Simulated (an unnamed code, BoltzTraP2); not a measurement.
# NaCuO2: band edges, effective masses and transport, part 2 of 4

Wanted: the gap, valleys, effective masses and constant-relaxation-time transport of NaCuO2.

unnamed code; DFT PBEsol, scalar-relativistic, plane waves, PAW.

So far, gap on the ground-state mesh (eV): step 2 (a first look on a coarse mesh) 0.403; step 3 (relaxing cell and atoms, k-mesh 14×14×8, smearing width 0.02 eV) 0.461.

### Step 4. Tight relaxation

The runs that follow take small differences, which need a base closer to rest than an ordinary relaxation gives.

Contents of input.yaml:

```yaml
crystal:
  lattice:
    - [3.2420230808, -1.3681931201, -0.062169268]
    - [3.2420230808, 1.3681931201, -0.062169268]
    - [-3.2881021537, 0.0, 5.2715454016]
  atoms:
    - { symbol: Na, position: [0.5, 0.5, 0.5] }
    - { symbol: Cu, position: [0.0, 0.0, 0.0] }
    - { symbol: O, position: [0.6542360524, 0.6542360524, 0.2288082181] }
    - { symbol: O, position: [0.3457639476, 0.3457639476, 0.7711917819] }
kpoints:
  mp_grid: { grid: [14, 14, 8] }
hamiltonian:
  xc: pbesol
scf:
  occupations: { method: fixed }
output:
  forces: true
  stress: true
  eigenvalues: true
relax:
  adjacent_minimum: "off"
  f_tol: 0.001
  max_steps: 60
  cell: { stress_tol: 0.01 }
```

The run is started by

```bash
$ dft run input.yaml --threads 2 --pin off --max-ram 5120MiB --backend cpu --events-out ev --progress --plain --runs-dir out
```

Numbers of over 12 decimals in the logs are rounded to 6 here.

What it wrote:

```text
[...]
Crystal: 4 atoms, lattice volume = 46.207 Å³
Basis set: ecut = 420 eV, 899 PW (Γ), exchange–correlation on 48×48×90 points (8 copies of the dense FFT grid, shifted against one another)
Bands: 24, of which v1, the nominal top of the filled ones, is band 20 counted from 1 (19 counted from 0)
Symmetry: 4 space group operations
[...]
k-points: 429 of 1568
[...]
--- Relaxed structure (6 steps of the walk, 6 accepted, 3 SCFs on fresh bases) ---
[...]
cell:  # Å, volume = 46.2144 Å³
    - [3.242444, -1.368159, -0.063050]
    - [3.242444, 1.368159, -0.063050]
    - [-3.289938, 0, 5.272783]
  atoms:
    - { symbol: Na, position: [0.500000, 0.500000, 0.500000] }
    - { symbol: Cu, position: [0.0, 0.0, 0.0] }
    - { symbol: O, position: [0.654167, 0.654167, 0.228827] }
    - { symbol: O, position: [0.345833, 0.345833, 0.771173] }
[key lines of the parts left out:]
SCF converged after 6 iterations
Free energy (F): -9185.269864 eV
Fermi energy:    6.675774 eV
P = ⅓ Tr σ = 0.0003 GPa (0.003 kbar)
```

The job ended after 2.1 min (2 threads of Intel Xeon Platinum 8259CL at 2.50GHz (Skylake/Cascade Lake), shared host; peak memory 0.7 GiB).

Little changed from the start: no atom moved by 0.005 Å and no cell edge by 0.1 %.

This step gave:

| Quantity | Value |
| --- | --- |
| pressure | 2.98e-4 GPa |
| gap on the ground-state mesh | 0.4616 eV |
| direct gap on the ground-state mesh | 0.9273 eV |

### Step 5. Bands over the whole zone

Transport needs the bands over the whole zone. They are solved at fixed density on 14×14×6 points, with empty bands.

Contents of input.yaml:

```yaml
crystal:
  lattice:
    - [3.24244391, -1.3681591929, -0.0630504979]
    - [3.24244391, 1.3681591929, -0.0630504979]
    - [-3.2899381134, 0.0, 5.272783134]
  atoms:
    - { symbol: Na, position: [0.5, 0.5, 0.5] }
    - { symbol: Cu, position: [0.0, 0.0, 0.0] }
    - { symbol: O, position: [0.6541671724, 0.6541671724, 0.2288273262] }
    - { symbol: O, position: [0.3458328276, 0.3458328276, 0.7711726738] }
kpoints:
  mp_grid: { grid: [14, 14, 8] }
  band_path:
    path:
      - [[0.0, 0.0, 0.0], [0.31020196, -0.31020196, 0.0]]
      - [[-0.31020196, -0.68979804, 1.0], [-0.5, -0.5, 1.0], [0.0, 0.0, 0.0], [-0.5, -0.5, 0.5], [-0.27727616, -0.72272384, 0.5]]
      - [[0.27727616, -0.27727616, -0.5], [0.0, 0.0, -0.5], [0.0, 0.0, 0.0]]
      - [[0.0, -0.5, 0.0], [0.0, 0.0, 0.0], [0.0, -0.5, 0.5]]
    npoints: 8
hamiltonian:
  xc: pbesol
scf:
  occupations: { method: gaussian, width: 0.01 }
  n_extra_bands: 10
output:
  eigenvalues: true
  boltztrap: { nscf_kmesh: [14, 14, 6] }
checkpoint:
  read: start.run
  write: ck
  compress: false
  write_wavefunctions: false
  write_every: 100000
```

What it wrote:

```text
Warning: checkpoint.read: basis.xc_grid differs: saved 2, current 1 (points along each axis for each point of the dense box; where the key is left out runs that use forces, runs that use the stress, dielectric runs by a finite field, finite-displacement phonons, runs of phonons.displacement_patterns under a GGA or a meta-GGA, phonons by method: dfpt, dielectric runs by the response, runs on support functions, runs on [...]
[...]
Crystal: 4 atoms, lattice volume = 46.214 Å³
Basis set: ecut = 420 eV, 899 PW (Γ)
Bands: 30, of which v1, the nominal top of the filled ones, is band 20 counted from 1 (19 counted from 0)
Symmetry: 4 space group operations
[...]
k-points: 429 of 1568
[...]
SCF iter   2: F=-9185.269909 eV  HF=-9185.269909 eV  |F-HF|=4.64e-10  |Δ(HF+E_count)|=   4.52e-9  Δρ=2.05e-6  dr2=1.09e-9  ethr=4.69e-12  ⟨swp⟩=4.4  Hψ=38178  notcnv=0
SCF 1 converged in 2 iterations: F = -9185.269909 eV  dr2 = 1.09e-9
[...]
NSCF: frozen V_eff on 76 k-points
[...]
SCF converged after 2 iterations
Free energy (F): -9185.269909 eV
[...]
Internal energy: -9185.269909 eV  (E = F + TS)
E sigma→0 (E₀):  -9185.269909 eV
Fermi energy:    6.906481 eV
[...]
--- Band table (eV; the first three rows and the last of 429) ---
  k-point 0: bands = [... 16 lower, 4.7534, 5.1458, 5.6341, 6.6058, 8.5477, 10.5770, 14.7361, 16.5196, ... 6 higher]
  k-point 1: bands = [... 16 lower, 4.7806, 5.1324, 5.5000, 6.6200, 8.5627, 10.7400, 14.4441, 16.8426, ... 6 higher]
  k-point 2: bands = [... 16 lower, 4.7852, 5.0999, 5.2358, 6.6464, 8.5988, 11.1559, 13.8707, 17.4683, ... 6 higher]
  k-point 428: bands = [... 16 lower, 5.0286, 5.4777, 5.4839, 6.2823, 8.5283, 13.1502, 14.9262, 15.6230, ... 6 higher]
```

It took 17 s on 2 threads; peak memory 0.69 GiB; 34 s of CPU time.

Electronic bands along the path, in eV, zero at the Fermi level of the run; v1 is the highest filled band, c1 the lowest empty one:

| point | v4 | v3 | v2 | v1 | c1 | c2 |
| --- | --- | --- | --- | --- | --- | --- |
| Γ | -2.15 | -1.76 | -1.27 | -0.30 | 1.64 | 3.67 |
| C | -2.20 | -1.81 | -1.28 | -0.82 | 0.72 | 6.91 |
| jump to C2 | -2.20 | -1.81 | -1.28 | -0.82 | 0.72 | 6.91 |
| Y2 | -2.14 | -1.94 | -1.41 | -0.60 | 1.69 | 6.22 |
| Γ | -2.15 | -1.76 | -1.27 | -0.30 | 1.64 | 3.67 |
| M2 | -1.88 | -1.43 | -1.42 | -0.62 | 1.62 | 6.24 |
| D | -2.58 | -1.93 | -1.30 | -0.58 | 1.08 | 7.08 |
| jump to D2 | -2.58 | -1.93 | -1.30 | -0.58 | 1.08 | 7.08 |
| A | -2.14 | -1.88 | -1.85 | -0.23 | 1.74 | 5.09 |
| Γ | -2.15 | -1.76 | -1.27 | -0.30 | 1.64 | 3.67 |
| jump to L2 | -2.73 | -1.86 | -1.50 | -0.29 | 1.00 | 6.66 |
| Γ | -2.15 | -1.76 | -1.27 | -0.30 | 1.64 | 3.67 |
| V2 | -2.73 | -1.88 | -1.48 | -0.29 | 1.05 | 6.47 |

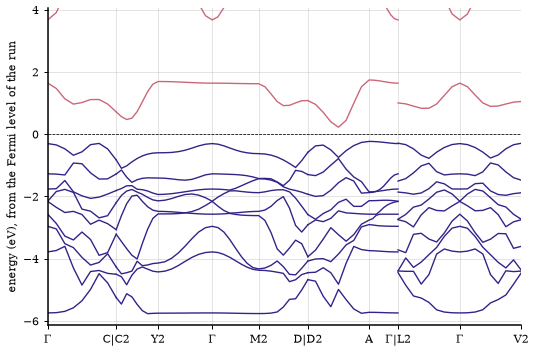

Electronic bands along the path; lines of filled and empty bands in two colours.

On this path the gap is indirect, 0.46 eV, with the valence top at A and the conduction bottom between D2 and A. The least direct gap is 0.90 eV.

### Step 6. Locating the extrema

An extremum need not lie on a mesh point. Small steps around each candidate give slope and curvature, and a Newton step moves towards the true extremum.

input.yaml, the sections that differ from step 5:

```yaml
kpoints:
  mp_grid: { grid: [14, 14, 8] }
output:
  eigenvalues: true
  eigenstates:
    kpoints:
      - [0.142857143, -0.142857143, -0.5]
      - [0.190238247, -0.095476039, -0.548075126]
      - [0.12286454, -0.12286454, -0.5]
      - [0.1419358, -0.143778486, -0.422950005]
      - [0.162223738, -0.095216738, -0.533994248]
      - [0.190497548, -0.123490548, -0.533994248]
      - [0.175709155, -0.110005131, -0.479511674]
      - [0.177012131, -0.108702155, -0.588476822]
      [... 49 more points cut here ...]
# crystal, hamiltonian, scf, checkpoint: as in step 5
```

What it wrote:

```text
[...]
Crystal: 4 atoms, lattice volume = 46.214 Å³
Basis set: ecut = 420 eV, 899 PW (Γ)
Bands: 30, of which v1, the nominal top of the filled ones, is band 20 counted from 1 (19 counted from 0)
Symmetry: 4 space group operations
[...]
k-points: 429 of 1568
[...]
SCF iter   2: F=-9185.269909 eV  HF=-9185.269909 eV  |F-HF|=4.64e-10  |Δ(HF+E_count)|=   4.52e-9  Δρ=2.05e-6  dr2=1.09e-9  ethr=4.69e-12  ⟨swp⟩=4.4  Hψ=38178  notcnv=0
SCF 1 converged in 2 iterations: F = -9185.269909 eV  dr2 = 1.09e-9
[...]
SCF converged after 2 iterations
Free energy (F): -9185.269909 eV
[...]
Internal energy: -9185.269909 eV  (E = F + TS)
E sigma→0 (E₀):  -9185.269909 eV
Fermi energy:    6.906481 eV
[...]
--- Band table (eV; the first three rows and the last of 429) ---
  k-point 0: bands = [... 16 lower, 4.7534, 5.1458, 5.6341, 6.6058, 8.5477, 10.5770, 14.7361, 16.5196, ... 6 higher]
  k-point 1: bands = [... 16 lower, 4.7806, 5.1324, 5.5000, 6.6200, 8.5627, 10.7400, 14.4441, 16.8426, ... 6 higher]
  k-point 2: bands = [... 16 lower, 4.7852, 5.0999, 5.2358, 6.6464, 8.5988, 11.1559, 13.8707, 17.4683, ... 6 higher]
  k-point 428: bands = [... 16 lower, 5.0286, 5.4777, 5.4839, 6.2823, 8.5283, 13.1502, 14.9262, 15.6230, ... 6 higher]
```

It took 10 s on 2 threads; peak memory 0.7 GiB.

### Step 7. Locating the extrema

input.yaml, the sections that differ from step 6:

```yaml
output:
  eigenvalues: true
  eigenstates:
    kpoints:
      - [0.138332446, -0.138332446, -0.5]
      - [0.154126148, -0.122538745, -0.516025042]
      - [0.131668245, -0.131668245, -0.5]
      - [0.138025332, -0.13863956, -0.474316668]
      - [0.144787978, -0.122452311, -0.511331416]
      - [0.154212581, -0.131876914, -0.511331416]
      - [0.149283117, -0.127381775, -0.493170558]
      - [0.149717442, -0.12694745, -0.529492274]
      [... 49 more points cut here ...]
# crystal, kpoints, hamiltonian, scf, checkpoint: as in step 6
```

What it wrote:

```text
[...]
Crystal: 4 atoms, lattice volume = 46.214 Å³
Basis set: ecut = 420 eV, 899 PW (Γ)
Bands: 30, of which v1, the nominal top of the filled ones, is band 20 counted from 1 (19 counted from 0)
Symmetry: 4 space group operations
[...]
k-points: 429 of 1568
[...]
--- Band table (eV; the first three rows and the last of 429) ---
  k-point 0: bands = [... 16 lower, 4.7534, 5.1458, 5.6341, 6.6058, 8.5477, 10.5770, 14.7361, 16.5196, ... 6 higher]
  k-point 1: bands = [... 16 lower, 4.7806, 5.1324, 5.5000, 6.6200, 8.5627, 10.7400, 14.4441, 16.8426, ... 6 higher]
  k-point 2: bands = [... 16 lower, 4.7852, 5.0999, 5.2358, 6.6464, 8.5988, 11.1559, 13.8707, 17.4683, ... 6 higher]
  k-point 428: bands = [... 16 lower, 5.0286, 5.4777, 5.4839, 6.2823, 8.5283, 13.1502, 14.9262, 15.6230, ... 6 higher]
[key lines of the parts left out:]
SCF converged after 2 iterations
Free energy (F): -9185.269909 eV
Fermi energy:    6.906481 eV
```

Elapsed: 12 s, on 2 threads; peak memory 0.7 GiB.

### Step 8. Curvature at the band edges

Central differences along 13 directions give the curvature at each extremum. Two step lengths are used, which the caption names.

input.yaml, the sections that differ from step 7:

```yaml
output:
  eigenvalues: true
  eigenstates:
    kpoints:
      - [0.137834844, -0.137834844, -0.5]
      - [0.141963252, -0.133706437, -0.504188879]
      - [0.13609285, -0.13609285, -0.5]
      - [0.137754566, -0.137915123, -0.493286484]
      - [0.139522293, -0.133683843, -0.502961985]
      - [0.141985846, -0.136147395, -0.502961985]
      - [0.140697304, -0.134972385, -0.498214812]
      - [0.140810835, -0.134858854, -0.507709158]
      [... 257 more points cut here ...]
# crystal, kpoints, hamiltonian, scf, checkpoint: as in step 7
```

What it wrote:

```text
[...]
Crystal: 4 atoms, lattice volume = 46.214 Å³
Basis set: ecut = 420 eV, 899 PW (Γ)
Bands: 30, of which v1, the nominal top of the filled ones, is band 20 counted from 1 (19 counted from 0)
Symmetry: 4 space group operations
[...]
k-points: 429 of 1568
[...]
SCF iter   2: F=-9185.269909 eV  HF=-9185.269909 eV  |F-HF|=4.64e-10  |Δ(HF+E_count)|=   4.52e-9  Δρ=2.05e-6  dr2=1.09e-9  ethr=4.69e-12  ⟨swp⟩=4.4  Hψ=38178  notcnv=0
SCF 1 converged in 2 iterations: F = -9185.269909 eV  dr2 = 1.09e-9
[...]
SCF converged after 2 iterations
Free energy (F): -9185.269909 eV
[...]
Internal energy: -9185.269909 eV  (E = F + TS)
E sigma→0 (E₀):  -9185.269909 eV
Fermi energy:    6.906481 eV
[...]
--- Band table (eV; the first three rows and the last of 429) ---
  k-point 0: bands = [... 16 lower, 4.7534, 5.1458, 5.6341, 6.6058, 8.5477, 10.5770, 14.7361, 16.5196, ... 6 higher]
  k-point 1: bands = [... 16 lower, 4.7806, 5.1324, 5.5000, 6.6200, 8.5627, 10.7400, 14.4441, 16.8426, ... 6 higher]
  k-point 2: bands = [... 16 lower, 4.7852, 5.0999, 5.2358, 6.6464, 8.5988, 11.1559, 13.8707, 17.4683, ... 6 higher]
  k-point 428: bands = [... 16 lower, 5.0286, 5.4777, 5.4839, 6.2823, 8.5283, 13.1502, 14.9262, 15.6230, ... 6 higher]
```

Run time: 18 s. Hardware: 2 threads; peak memory 0.69 GiB.

This step gave:

```yaml
gap: 0.4571 eV
least_direct_gap_at_the_extrema: 0.9666 eV
```

Principal masses from central differences at 0.008 and 0.03 1/Å; none where several bands meet, where no mass tensor could be fitted or where the gap at the point is too small for a parabola; further search points (duplicates, points on the flank of a listed extremum, points without a mass tensor) are left out. Band extrema:

| band | point | k1 | k2 | k3 | valleys in the zone | degeneracy | E - E_VBM (eV) | direct gap there (eV) | m1 (m_e) | m2 (m_e) | m3 (m_e) | DOS mass of one valley (m_e) | conductivity mass (m_e) | non-parabolicity (1/eV) |
| --- | --- | --- | --- | --- | --- | --- | --- | --- | --- | --- | --- | --- | --- | --- |
| conduction | (0.14,-0.14,-0.5) | 0.1378 | -0.1378 | -0.5 | 2 | 1 | 0.4571 | 0.9666 | 0.457 | 0.698 | 3.45 | 1.03 | 0.768 | - |
| conduction | (-0.09,0.19,0.44) | -0.092 | 0.1889 | 0.4407 | 4 | 1 | 0.4675 | 0.9892 | 0.471 | 0.712 | 4.33 | 1.13 | 0.798 | - |
| valence | A | 0 | 0 | -0.5 | 1 | 1 | 0 | 1.973 | 1.72 | 2.86 | 13.4 | 4.04 | 2.99 | - |
| valence | L_2 | 0 | -0.5 | 0 | 2 | 1 | -0.0558 | 1.292 | - | - | - | - | - | - |

Cartesian directions of the cell. Directional masses, by row:

| band | point | branch from the edge | offset from the edge (eV) | m along 100 (m_e) | m along 010 (m_e) | m along 001 (m_e) | m along 110 (m_e) | m along 101 (m_e) | m along 011 (m_e) | m along 111 (m_e) |
| --- | --- | --- | --- | --- | --- | --- | --- | --- | --- | --- |
| conduction | (0.14,-0.14,-0.5) | 1 | 0 | 3.47 | 0.465 | 0.706 | 0.791 | 1.03 | 0.553 | 0.718 |
| conduction | (-0.09,0.19,0.44) | 1 | 0 | 4.2 | 0.467 | 0.71 | 0.881 | 1.07 | 0.579 | 0.776 |
| valence | A | 1 | 0 | 1.78 | 2.86 | 10.8 | 2.19 | 2.37 | 4.52 | 2.52 |
| valence | L_2 | 1 | 0 | 4 | 1.07 | - | 5.92 | 15 | 1.99 | 11.1 |

The refined gap is 0.457 eV, 5 meV under the value on the ground-state mesh, which misses an extremum.

[end of part 2 of 4]

[Launcher and loader lines and one remark on files are left out of these logs.]

[Logs are printed without paths, hosts, clocks, repeated set-up lines and the standing remarks that a program may print on its own settings, such as how far it seeks lower states.]

[Hosts, paths, dates, database ids (printed as entryN), source tags and the programs' standing remarks are cut or masked in the printed files.]
